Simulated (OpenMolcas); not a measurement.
# GeSiH4O2 (SMILES [OH][Ge][O][SiH3]), step by step, part 3 of 3

OpenMolcas 26.06.

### 6 The energy along one coordinate at MC-PDFT[tPBE](2,2)/ANO-RCC-VDZP (DKH2, RICD fitting) (run 5)

step5.inp

```
>>> EXPORT MOLCAS_PRINT=2
>>> COPY $CurrDir/step2.RasOrb $Project.RasOrb
>>> ForEach K in (1, 2, 3, 4, 5, 6, 7, 8, 9)

&GATEWAY
 COORD=$CurrDir/point$K.xyz
 BASIS=ANO-RCC-VDZP
 GROUP=NoSym
 RICD

&SEWARD

&RASSCF
 FILEORB=$Project.RasOrb
 SPIN=1
 NACTEL=2 0 0
 INACTIVE=32
 RAS2=2
 ORBLISTING=Nothing
 ORBAPPEAR=Compact

&MCPDFT
 KSDFT=T:PBE
>>> EndDo
```

Command:

```bash
$ export MOLCAS_MEM=1860
$ pymolcas step5.inp > step5.log
```

The log of the run:

```text
--- Start Module: gateway ---

                                              &GATEWAY

                       available to each process: 1.9 GB of memory, 1 thread

++    Symmetry information:
      ---------------------

                    Character Table for C1

                             E
                    a        1  x, y, xy, Rz, z, xz, Ry, yz, Rx, I
--

++    Basis set information:
      ----------------------

      Basis set label: O.ANO-RCC...3S2P1D.

      Electronic valence basis set:
      ------------------
      Associated Effective Charge   8.000000 au
      Associated Actual Charge      8.000000 au
      Nuclear Model: Point charge

      Shell  nPrim  nBasis  Cartesian Spherical Contaminant
         s      14       3        X
         p       9       2        X
         d       4       1                 X

      Basis set label: GE.ANO-RCC...5S4P2D.

      Electronic valence basis set:
      ------------------
      Associated Effective Charge  32.000000 au
      Associated Actual Charge     32.000000 au
      Nuclear Model: Point charge

      Shell  nPrim  nBasis  Cartesian Spherical Contaminant
         s      20       5        X
         p      17       4        X
         d      11       2                 X

      Basis set label: O.ANO-RCC...3S2P1D.

      Electronic valence basis set:
      ------------------
      Associated Effective Charge   8.000000 au
      Associated Actual Charge      8.000000 au
      Nuclear Model: Point charge

      Shell  nPrim  nBasis  Cartesian Spherical Contaminant
         s      14       3        X
         p       9       2        X
         d       4       1                 X

      Basis set label: SI.ANO-RCC...4S3P1D.

      Electronic valence basis set:
      ------------------
      Associated Effective Charge  14.000000 au
      Associated Actual Charge     14.000000 au
      Nuclear Model: Point charge

      Shell  nPrim  nBasis  Cartesian Spherical Contaminant
         s      17       4        X
         p      12       3        X
         d       5       1                 X

      Basis set label: H.ANO-RCC...2S1P.

      Electronic valence basis set:
      ------------------
      Associated Effective Charge   1.000000 au
      Associated Actual Charge      1.000000 au
      Nuclear Model: Point charge

      Shell  nPrim  nBasis  Cartesian Spherical Contaminant
         s       8       2        X
         p       4       1        X
--

++    Molecular structure info:
      -------------------------

                    ************************************************
                    **** Cartesian Coordinates / bohr, angstrom ****
                    ************************************************

     Center  Label                x              y              z                     x              y              z
        1      O1               2.509721       4.747892       0.376135              1.328087       2.512476       0.199042
        2      GE2              2.913744       1.719227      -1.005066              1.541887       0.909776      -0.531858
        3      O3               0.004322       0.391884       0.152202              0.002287       0.207376       0.080542
[... 4 lines of this table left out ...]
        8      H8              -1.857247      -3.351664       2.569729             -0.982813      -1.773624       1.359842

                    ***************************************
                    *    InterNuclear Distances / bohr    *
                    ***************************************

               1 O1            2 GE2           3 O3            4 SI4           5 H5            6 H6
    1 O1       0.000000
    2 GE2      3.353171        0.000000
    3 O3       5.030107        3.400860        0.000000
    4 SI4      8.129051        6.062011        3.099158        0.000000
    5 H5       1.640282        4.259573        4.735295        7.740429        0.000000
    6 H6       9.458168        7.829738        4.829451        2.807760        8.840260        0.000000
    7 H7       9.482015        6.623210        4.873035        2.816050        9.531395        4.572831
    8 H8       9.459654        7.826586        4.829495        2.807546        8.844281        4.576337

               7 H7            8 H8
    7 H7       0.000000
    8 H8       4.572637        0.000000

                    *******************************************
                    *    InterNuclear Distances / angstrom    *
                    *******************************************

               1 O1            2 GE2           3 O3            4 SI4           5 H5            6 H6
    1 O1       0.000000
    2 GE2      1.774422        0.000000
    3 O3       2.661818        1.799658        0.000000
    4 SI4      4.301708        3.207878        1.640004        0.000000
    5 H5       0.868000        2.254069        2.505810        4.096058        0.000000
    6 H6       5.005047        4.143319        2.555635        1.485802        4.678064        0.000000
    7 H7       5.017666        3.504852        2.578699        1.490189        5.043797        2.419838
    8 H8       5.005833        4.141651        2.555659        1.485689        4.680192        2.421693

               7 H7            8 H8
    7 H7       0.000000
    8 H8       2.419735        0.000000

[... 153 lines left out ...]
      Convergence after 12 iterations
[... 12 lines left out ...]
      conf/sym  11     Coeff  Weight
[... 14 lines left out ...]
      RASSCF energy for state  1                  -2538.88208366
[... 42 lines left out ...]
      Dipole Moment (debye):
[... 123 lines left out ...]
      Wave function energy weight                0.00
[... 278 lines left out ...]
      Nuclear repulsion energy =  339.78324852
[... 90 lines left out ...]
      printout of CI-coefficients larger than  0.05 for root  1
[... 9 lines left out ...]
      *                                                    Final results                                                     *
[... 19 lines left out ...]
::    RASSCF root number  1 Total energy:  -2538.89447596
[... 97 lines left out ...]
      Spin density orbitals for root   1 are written to the SPDORB.1 file
[... 117 lines left out ...]
      Total MCPDFT energy for state   1                                 -2541.30103109
[... 296 lines left out ...]
      Convergence after 12 iterations
[... 12 lines left out ...]
      conf/sym  11     Coeff  Weight
[... 14 lines left out ...]
      RASSCF energy for state  1                  -2538.88845110
[... 42 lines left out ...]
      Dipole Moment (debye):
[... 123 lines left out ...]
      Wave function energy weight                0.00
[... 278 lines left out ...]
      Nuclear repulsion energy =  338.38899144
[... 90 lines left out ...]
      printout of CI-coefficients larger than  0.05 for root  1
[... 9 lines left out ...]
      *                                                    Final results                                                     *
[... 19 lines left out ...]
::    RASSCF root number  1 Total energy:  -2538.86415510
[... 97 lines left out ...]
      Spin density orbitals for root   1 are written to the SPDORB.1 file
[... 117 lines left out ...]
      Total MCPDFT energy for state   1                                 -2541.27215699
[... 296 lines left out ...]
      Convergence after 14 iterations
[... 12 lines left out ...]
      conf/sym  11     Coeff  Weight
[... 14 lines left out ...]
      RASSCF energy for state  1                  -2538.82534576
[... 42 lines left out ...]
      Dipole Moment (debye):
[... 123 lines left out ...]
      Wave function energy weight                0.00
[... 279 lines left out ...]
      Nuclear repulsion energy =  336.58824209
[... 90 lines left out ...]
      printout of CI-coefficients larger than  0.05 for root  1
[... 9 lines left out ...]
      *                                                    Final results                                                     *
[... 19 lines left out ...]
::    RASSCF root number  1 Total energy:  -2538.78433816
[... 97 lines left out ...]
      Spin density orbitals for root   1 are written to the SPDORB.1 file
[... 117 lines left out ...]
      Total MCPDFT energy for state   1                                 -2541.18387387
[... 296 lines left out ...]
      Convergence after 16 iterations
[... 12 lines left out ...]
      conf/sym  11     Coeff  Weight
[... 14 lines left out ...]
      RASSCF energy for state  1                  -2538.75329064
[... 42 lines left out ...]
      Dipole Moment (debye):
[... 122 lines left out ...]
      Wave function energy weight                0.00
[... 278 lines left out ...]
      Nuclear repulsion energy =  334.64194210
[... 90 lines left out ...]
      printout of CI-coefficients larger than  0.05 for root  1
[... 9 lines left out ...]
      *                                                    Final results                                                     *
[... 19 lines left out ...]
::    RASSCF root number  1 Total energy:  -2538.73557813
[... 96 lines left out ...]
      Spin density orbitals for root   1 are written to the SPDORB.1 file
[... 117 lines left out ...]
      Total MCPDFT energy for state   1                                 -2541.11240758
[... 296 lines left out ...]
      Convergence after 11 iterations
[... 12 lines left out ...]
      conf/sym  11     Coeff  Weight
[... 14 lines left out ...]
      RASSCF energy for state  1                  -2538.72945000
[... 42 lines left out ...]
      Dipole Moment (debye):
[... 38 lines left out ...]
      NBO located      0.988 non-bonded electrons on atom GE2
      NBO located      0.997 non-bonded electrons on atom GE2
      NBO located      0.997 non-bonded electrons on atom GE2
      NBO located      0.998 non-bonded electrons on atom GE2
      NBO located      0.998 non-bonded electrons on atom GE2
      NBO located      0.999 non-bonded electrons on atom GE2
      NBO located      0.999 non-bonded electrons on atom GE2
      NBO located      0.999 non-bonded electrons on atom GE2
      NBO located      0.999 non-bonded electrons on atom GE2
      NBO located      1.000 non-bonded electrons on atom GE2
      NBO located      1.000 non-bonded electrons on atom GE2
      NBO located      1.000 non-bonded electrons on atom GE2
      NBO located      1.000 non-bonded electrons on atom GE2
      NBO located      1.000 non-bonded electrons on atom GE2
      NBO located      1.000 non-bonded electrons on atom O3
      NBO located      1.011 non-bonded electrons on atom O3
      NBO located      0.998 non-bonded electrons on atom SI4
      NBO located      1.001 non-bonded electrons on atom SI4
      NBO located      1.000 non-bonded electrons on atom SI4
      NBO located      0.999 non-bonded electrons on atom SI4
      NBO located      1.000 non-bonded electrons on atom SI4
      The remaining   12.489 electrons are to be considered as diffuse
--

--

      Average orbitals are written to the RASORB file
      Natural orbitals for root   1 are written to the RASORB.1 file
      Spin density orbitals for root   1 are written to the SPDORB.1 file

--- Stop Module: rasscf /rc=_RC_ALL_IS_WELL_ ---
--- Module rasscf spent 2 seconds ---

--- Start Module: mcpdft ---

                                              &MCPDFT

                       available to each process: 1.9 GB of memory, 1 thread

 ###############################################################################
 ###    WARNING: Deprecation warning: KSDF should be replaced                ###
 ###    with FUNC keyword                                                    ###
 ###############################################################################

++    Wave function specifications:
      -----------------------------

      Number of closed shell electrons          64
      Number of electrons in active shells       2
      Max number of holes in RAS1 space          0
      Max nr of electrons in RAS3 space          0
      Number of inactive orbitals               32
      Number of active orbitals                  2
      Number of secondary orbitals              59
      Spin quantum number                      0.0
      State symmetry                             1
      Number of CSFs                             3
      Number of RASSCF root(s) available         1
--

++    Orbital specifications:
      -----------------------

      Symmetry species                           1
                                                 a
      Frozen orbitals                            0
      Inactive orbitals                         32
      Active orbitals                            2
      RAS1 orbitals                              0
      RAS2 orbitals                              2
      RAS3 orbitals                              0
      Secondary orbitals                        59
      Deleted orbitals                           0
      Number of basis functions                 93
--

++    MCPDFT specifications:
      ----------------------

      Cholesky decomposition                     On
      Type of calculation                        MC-PDFT
      On-Top Functional                          T:PBE
      Exchange scaling factor                    1.00
      Correlation scaling factor                 1.00
      Wave function energy weight                0.00
--

      Numerical integration parameters
      --------------------------------
      Radial quadrature type:                         MHL
      Size of radial grid:                            75
      Lebedev angular grid:                           29
      Angular grid pruned with the crowding factor:  3.00E+00
                                 and fading factor:  6.00E+00
      Screening threshold for integral computation:   1.00E-11
      Radial quadrature accuracy:                     1.00E-25
      Maximum batch size:                             128
      AO values are stored on disk

++    DFT functional specifications:
      ------------------------------
      Using Libxc version: 6.2.2
      Please cite the following reference:
      S. Lehtola, C. Steigemann, M. J.T. Oliveira, and M. A.L. Marques.,  SoftwareX 7, 1–5 (2018) doi:10.1016/j.softx.2017.11.002

      * Perdew, Burke & Ernzerhof
        - J. P. Perdew, K. Burke, and M. Ernzerhof.,  Phys. Rev. Lett. 77, 3865 (1996) doi:10.1103/PhysRevLett.77.3865
        - J. P. Perdew, K. Burke, and M. Ernzerhof.,  Phys. Rev. Lett. 78, 1396 (1997) doi:10.1103/PhysRevLett.78.1396
      * Perdew, Burke & Ernzerhof
        - J. P. Perdew, K. Burke, and M. Ernzerhof.,  Phys. Rev. Lett. 77, 3865 (1996) doi:10.1103/PhysRevLett.77.3865
        - J. P. Perdew, K. Burke, and M. Ernzerhof.,  Phys. Rev. Lett. 78, 1396 (1997) doi:10.1103/PhysRevLett.78.1396
--
   File JOBOLD not found -- use JOBIPH.
      The MO-coefficients are taken from the file:
      JOBIPH
 Reference MC-SCF energies taken from JOBIPH

++    MC-PDFT RESULTS, STATE 0001
      ---------------------------

      MCSCF reference energy                                            -2538.72945000

      Integrated total density:                                                 66.000
      Integrated alpha density before functional transformation:                33.000
      Integrated  beta density before functional transformation:                33.000
      Integrated alpha density  after functional transformation:                33.969
      Integrated  beta density  after functional transformation:                32.031
      Integrated alpha tau     before functional transformation:                 0.000
      Integrated  beta tau     before functional transformation:                 0.000
      Integrated alpha tau      after functional transformation:                 0.000
      Integrated  beta tau      after functional transformation:                 0.000
      NOTE:
      Densities after transformation are intermediate quantities
      and should not be interpreted as real spin densities

      Exchange energy scaling factor                                          1.000000
      Correlation energy scaling factor                                       1.000000

      Integrated alpha exchange energy                                      -58.863322
      Integrated beta  exchange energy                                      -57.885742
      Integrated  correlation   energy                                       -2.673446

      Nuclear Repulsion energy                                            333.40195002
      CASSCF contribution energy                                        -2421.67885098
      On-top energy                                                      -119.42250979

      Total MCPDFT energy for state   1                                 -2541.10136077
--

::    MCPDFT root number  1 Total energy:  -2541.10136077

--- Stop Module: mcpdft /rc=_RC_ALL_IS_WELL_ ---

>>> END FOREACH

.##################.
.# Happy landing! #.
.##################.

    Timing: Wall=70.98 User=65.05 System=5.83
```

It took 71 s on 1 thread of Intel Xeon 6975P-C (Granite Rapids), shared host; peak memory 0.24 GiB.

The scan, from its lowest point:

```
H5–O1 (Å)  energy (kJ/mol)
    0.868             36.3
    0.964              0.0
    1.060             13.2
    1.205             75.8
    1.398            182.6
    1.639            307.6
    1.928            418.9
    2.314            495.2
    2.892            524.2
```

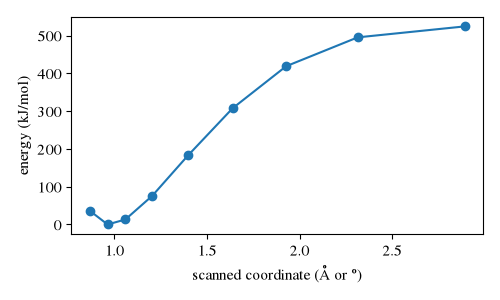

Energy along the scan.

### 7 What came out

What follows sums up all 3 parts.

| quantity | value |
| --- | --- |
| run 1, HF/ANO-RCC-MB: total energy | -2538.55771 Eh |
| run 1, HF/ANO-RCC-MB: dipole moment | 1.37 D |
| run 1, HF/ANO-RCC-MB: HOMO energy | -10.42 eV |
| run 1, HF/ANO-RCC-MB: LUMO energy | 1.50 eV |
| run 1, HF/ANO-RCC-MB: HOMO–LUMO gap | 11.92 eV |
| run 2, CASSCF(2,2)/ANO-RCC-VDZP: total energy | -2538.89448 Eh |
| run 2, CASSCF(2,2)/ANO-RCC-VDZP: dipole moment (CASSCF density) | 1.43 D |
| run 3, CASPT2(2,2)/ANO-RCC-VDZP: lowest energy of the scan | -2539.61812 Eh |
| run 4, SC-NEVPT2(2,2)/ANO-RCC-VDZP: lowest energy of the scan | -2539.61849 Eh |
| run 5, MC-PDFT[tPBE](2,2)/ANO-RCC-VDZP: lowest energy of the scan | -2541.30103 Eh |

**Reading.** Mulliken charges (run 1, HF/ANO-RCC-MB) run from -0.90 on O3 to +0.97 on Ge2.
